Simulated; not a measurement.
# How the atoms sit in MgB₂C₂

MgB₂C₂, orthorhombic, space group Pnnm (No. 58), a = 4.584 Å, b = 7.064 Å and c = 2.745 Å. Cell and atoms were relaxed with LDA.

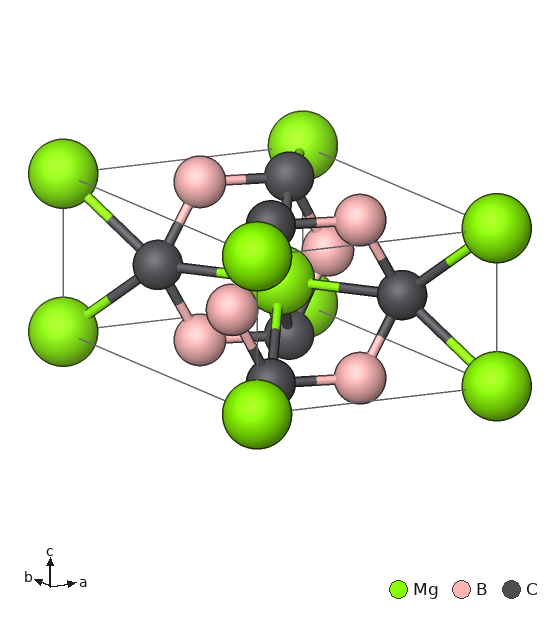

An atom on a face belongs half to this cell, one on an edge a quarter and one at a corner an eighth, since the neighbouring cells share it. That gives:

| element | place | drawn | share of each | atoms |
| --- | --- | --- | --- | --- |
| Mg | at a corner | 8 | 1/8 | 1 |
| Mg | inside | 1 | 1 | 1 |
| B | on a face | 4 | 1/2 | 2 |
| B | inside | 2 | 1 | 2 |
| C | on a face | 4 | 1/2 | 2 |
| C | inside | 2 | 1 | 2 |

So the cell holds 2 Mg, 4 B and 4 C, which is two formula units of MgB₂C₂.

Its volume is 88.90 Å³ and the atoms in it weigh 139.89 u, so the density is 139.89 × 1.6605 / 88.90 = 2.61 g/cm³.

The structure is taken as given: this run doesn't tell whether it is the form that the compound takes at room conditions.

Run time: 20 s on 4 threads of Arm Neoverse V1, shared host (cell relaxation, LDA, MgB2C2, 10 atoms, k-mesh 6×4×10, cutoff 420 eV).
